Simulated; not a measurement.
# TiO: 8 runs along one coordinate

System: TiO (P-62m, 6 atoms in the cell).
Method: DFT PBE+U, scalar-relativistic, plane waves, PAW, PAW set soft_1, Ueff = 4 eV on Ti d, no spin polarisation.

The 8 runs differ only in the geometry, by a shift of atoms along one path in a fixed cell. The shift s is measured from run 5: O5 moves along the Cartesian direction (1.00, 0.00, 0.00), and O4 and O6 with it in fixed proportion. The structure derives from a Materials Project entry.

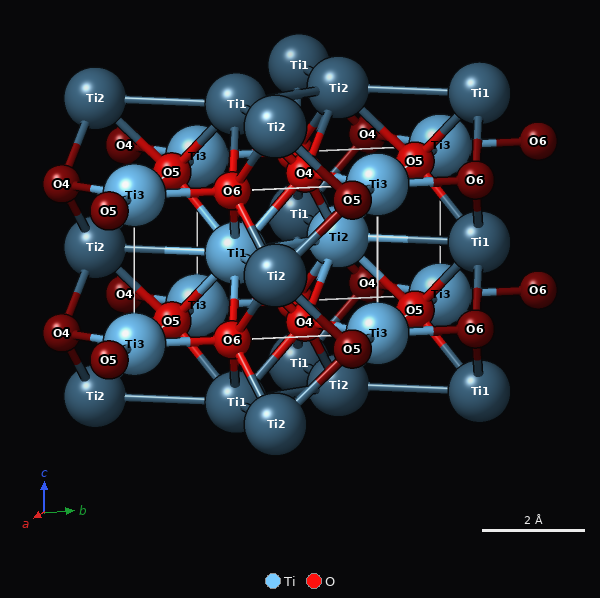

Figure 1. The structure of run 5 (ball-and-stick view of the cell of the calculation, seen slightly off an axis; neighbours outside the cell are drawn fainter; atoms are numbered from 1 in the order of the input).

## Input of run 5
```yaml
crystal:
  lattice:
    - [4.9986728035, 0.0, 0.0]
    - [-2.4993364018, 4.328977633, 0.0]
    - [0.0, 0.0, 2.9872068673]
  atoms:
    - { symbol: Ti, position: [0.6666666667, 0.3333333333, 0.5] }
    - { symbol: Ti, position: [0.3333333333, 0.6666666667, 0.5] }
    - { symbol: Ti, position: [0.0, 0.0, 0.0] }
    - { symbol: O, position: [0.5977284651, 0.5977284651, 0.0] }
    - { symbol: O, position: [0.4022715349, 0.0, 0.0] }
    - { symbol: O, position: [0.0, 0.4022715349, 0.0] }
basis:
  ecutwfc: 520.0
kpoints:
  mp_grid: { grid: [9, 9, 14] }
hamiltonian:
  xc: pbe
  pseudopotentials: { kind: paw, paw: { folder: soft_1 } }
  hubbard: { sites: [{ species: Ti, l: d, u_eff: 4.0 }] }
scf:
  occupations: { method: gaussian, width: 0.15 }
output:
  forces: true
  stress: true
  eigenvalues: true
```

Command:
```bash
dft run input.yaml --threads 4 --pin off --max-ram 8192MiB --backend cpu --events-out ev --progress --plain --runs-dir out
```

Lattice vectors (Å) and fractional positions of run 5:
```
   4.998673    0.000000    0.000000
  -2.499336    4.328978    0.000000
   0.000000    0.000000    2.987207
Ti  0.666667  0.333333  0.500000
Ti  0.333333  0.666667  0.500000
Ti  0.000000  0.000000  0.000000
O   0.597728  0.597728  0.000000
O   0.402272  0.000000  0.000000
O  -0.000000  0.402272  0.000000
```

Run 3 differs from it as follows:
```diff
-    - { symbol: O, position: [0.5977284651, 0.5977284651, 0.0] }
-    - { symbol: O, position: [0.4022715349, 0.0, 0.0] }
-    - { symbol: O, position: [0.0, 0.4022715349, 0.0] }
+    - { symbol: O, position: [0.6211266492, 0.6211266492, 0.0] }
+    - { symbol: O, position: [0.3788733508, 0.0, 0.0] }
+    - { symbol: O, position: [0.0, 0.3788733508, 0.0] }
```

## Results, with one run withheld

```csv
run,shift s of O5 (Å),"free energy per atom, from the lowest run given (meV)",pressure (GPa),force along the path (eV/Å)
1,−0.2338,161.01,12.89,12.143
2,−0.1754,67.94,7.23,7.180
3,−0.1170,?,?,?
4,−0.0584,0.00,0.44,0.394
5,0.0000,7.36,−1.23,−1.790
6,0.0585,32.82,−2.05,−3.325
7,0.1171,70.32,−2.20,−4.268
8,0.1755,114.23,−1.88,−4.663
```

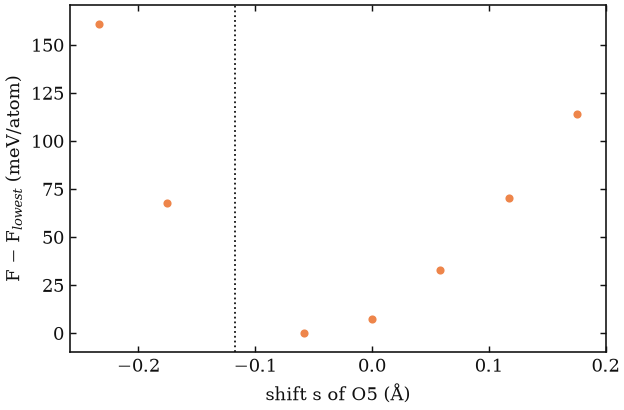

Figure 2. Free energy per atom of the runs given; the dotted line marks run 3.

Fit the runs given and predict run 3.

A cubic polynomial in the coordinate, fitted to the 7 runs given, misses them by at most 1.18 meV per atom. With x = s + 0.0166, it reads F = 2.4567 + 212.64 x + 3044.1 x² − 5909.6 x³ (meV per atom). At run 3 it gives 17.77 meV per atom, and the run itself gives 17.53. The slope of the fit gives a force −dF/ds of 3.464 eV/Å along the path (summed over the atoms that move), and the printed forces give 3.338 eV/Å. The fit has its minimum at s = −0.0486 Å.

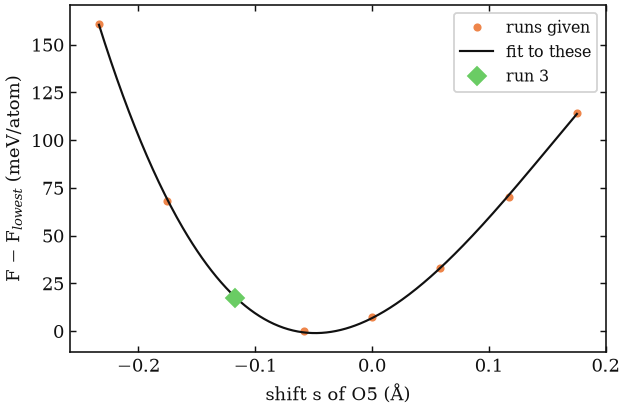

Figure 3. The fit and the withheld run.

## Output, shortened to warnings, some set-up lines, iterations and results (run 3)
```
Basis set: ecut = 520 eV, 1739 PW (Γ), exchange–correlation on 80×80×48 points (8 copies of the dense FFT grid, shifted against one another)
Symmetry: 12 space group operations
k-points: 96 of 1134 (time reversal used)
Initial density: superposition of atomic densities (chi_scale 0.1, normalization cell, long waves of neutral atoms under a Hubbard term (reshape's long-wave potential 0.01 eV rms, cloud 2.26 Å wide))
[...]
SCF iter   1: F=—  HF=-9197.020654 eV  |F-HF|=—  |Δ(HF+E_count)|=         —  Δρ=6.52e-2  dr2=3.82e0  ethr=3.10e-3  ⟨swp⟩=4.7  Hψ=10438  notcnv=0
SCF iter   2: F=—  HF=-9197.367859 eV  |F-HF|=—  |Δ(HF+E_count)|=   3.47e-1  Δρ=4.07e-2  dr2=9.22e-1  ethr=3.10e-3  ⟨swp⟩=2.9  Hψ=5810  notcnv=0  defer=42
SCF iter   3: F=—  HF=-9197.531569 eV  |F-HF|=—  |Δ(HF+E_count)|=   1.64e-1  Δρ=1.93e-2  dr2=2.44e-1  ethr=1.71e-3  ⟨swp⟩=3.2  Hψ=5752  notcnv=0  defer=54
SCF iter   4: F=—  HF=-9197.647009 eV  |F-HF|=—  |Δ(HF+E_count)|=   1.15e-1  Δρ=1.59e-2  dr2=1.33e-1  ethr=4.53e-4  ⟨swp⟩=2.7  Hψ=5248  notcnv=0  defer=70
SCF iter   5: F=—  HF=-9197.662002 eV  |F-HF|=—  |Δ(HF+E_count)|=   1.50e-2  Δρ=5.26e-3  dr2=1.35e-2  ethr=2.47e-4  ⟨swp⟩=2.4  Hψ=5432  notcnv=0  defer=73
SCF iter   6: F=—  HF=-9197.668977 eV  |F-HF|=—  |Δ(HF+E_count)|=   6.97e-3  Δρ=1.37e-3  dr2=9.55e-4  ethr=2.50e-5  ⟨swp⟩=2.0  Hψ=5233  notcnv=0  defer=71
SCF iter   7: F=—  HF=-9197.669128 eV  |F-HF|=—  |Δ(HF+E_count)|=   1.51e-4  Δρ=4.52e-4  dr2=1.54e-4  ethr=1.77e-6  ⟨swp⟩=2.0  Hψ=5305  notcnv=0  defer=71
SCF iter   8: F=—  HF=-9197.669101 eV  |F-HF|=—  |Δ(HF+E_count)|=   2.67e-5  Δρ=1.56e-4  dr2=1.97e-5  ethr=2.86e-7  ⟨swp⟩=2.0  Hψ=4235  notcnv=0  defer=71
SCF iter   9: F=—  HF=-9197.669121 eV  |F-HF|=—  |Δ(HF+E_count)|=   2.00e-5  Δρ=4.25e-5  dr2=9.26e-7  ethr=3.65e-8  ⟨swp⟩=2.8  Hψ=4577  notcnv=0  defer=69
SCF iter  10: F=—  HF=-9197.669121 eV  |F-HF|=—  |Δ(HF+E_count)|=   3.53e-7  Δρ=1.55e-5  dr2=1.59e-7  ethr=1.71e-9  ⟨swp⟩=3.0  Hψ=6006  notcnv=0  defer=69
SCF iter  11: F=-9197.669121 eV  HF=-9197.669121 eV  |F-HF|=4.44e-9  |Δ(HF+E_count)|=   5.69e-9  Δρ=3.25e-6  dr2=8.72e-9  ethr=1.85e-10  ⟨swp⟩=8.7  Hψ=12494  notcnv=0
SCF 1 converged in 11 iterations: F = -9197.669121 eV  dr2 = 8.72e-9
SCF converged after 11 iterations
Free energy (F): -9197.669121 eV
Harris-Foulkes:  -9197.669121 eV  (|F-HF|=4.44e-9)
Internal energy: -9197.660845 eV  (E = F + TS)
E sigma→0 (E₀):  -9197.664983 eV
Entropy (-TS):   -0.008277 eV (-1.379 meV/atom)
Fermi energy:    15.439119 eV
--- Per-component energies (eV) ---
  E_band       = -402.984712
  E_kinetic    = 1350.835594
  E_local      = -3268.242059  (includes V_loc(G=0)·N_el)
  E_nonlocal   = 337.662125
  E_hartree    = 1265.974619
  E_xc         = -565.720845
  E_vxc        = -714.052686  (∫ρ·V_xc dr)
  E_hubbard    = 11.054392  (on-site DFT+U / exact-exchange correction)
  E_vhub       = 6.022641  (the Hubbard potential's part of the band-sum identity)
  E_paw        = -3612.783523  (= ΣΔE_a)
  E_vpaw       = -647.159676  (= ΣTr[D̂ρ^β])
  E_aug_tail   = 0.000575  (compensation charges beyond the density's cutoff)
  E_ewald      = -4716.441722
  E_smearing   = -0.008277  (= −TS)
  E_closure    = -0.000000  (closes the sum)
  Σ components = -9197.669121   (vs F -9197.669121, Δ=0.00e0)
--- Forces (eV/Å), atoms counted from 1 ---
  atom   1  Ti     0.00000000     0.00000000     0.00000000
  atom   2  Ti    -0.00000000     0.00000000     0.00000000
  atom   3  Ti     0.00000000     0.00000000     0.00000000
  atom   4  O     -0.55625316    -0.96345873     0.00000000
  atom   5  O      1.11250631     0.00000000     0.00000000
  atom   6  O     -0.55625316     0.96345873     0.00000000
  max |Σ_I F_I| component: 2.22e-16 eV/Å
--- Stress (GPa, compression-positive) ---
        7.142365       0.000000       0.000000
        0.000000       7.142365       0.000000
        0.000000       0.000000      -4.762472
  P = ⅓ Tr σ = 3.1741 GPa (31.741 kbar)
Occupation matrices written to [file]
```

Time and hardware: 8 timed runs behind this (PBE+U single point; inputs of 6 atoms) took 11 to 13 s of wall time each (median 11 s), on 4 threads of Arm Neoverse V1. The hosts were shared with other jobs. The program was a development build.
